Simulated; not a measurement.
# Band structure of SrMoO₃

SrMoO₃ (space group Pm3̄m, No. 221), with a = 3.953 Å. The plot shows bands taken from an LDA calculation by the program (a plane-wave cutoff of 420 eV and 8 × 8 × 8 k-points). Dots are the computed points. Zero is the Fermi level.

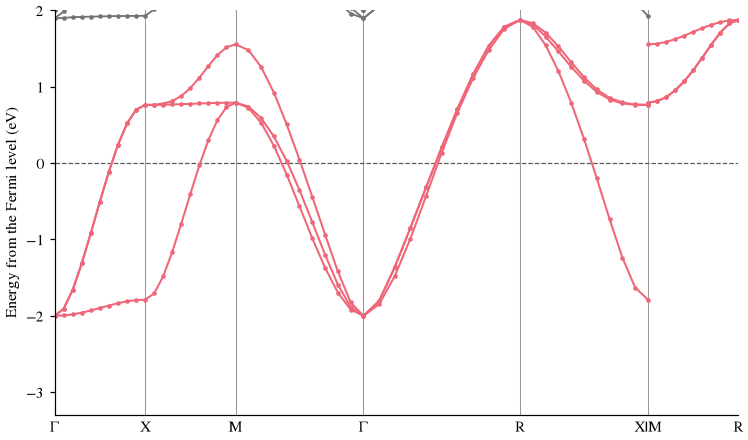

Three bands cross the Fermi level on these lines, so there is no gap. The lowest of them runs from −2.00 eV at Γ to 1.87 eV at R. The run leaves out spin–orbit coupling, which splits some of these bands by up to a few tenths of an eV.

Measured cost: 49 s on 4 threads of Intel Xeon at 2.50GHz (Skylake/Cascade Lake), shared host (SCF, optical response and bands, LDA, SrMoO3, 5 atoms, k-mesh 8×8×8, cutoff 420 eV, dense mesh 10×10×10).
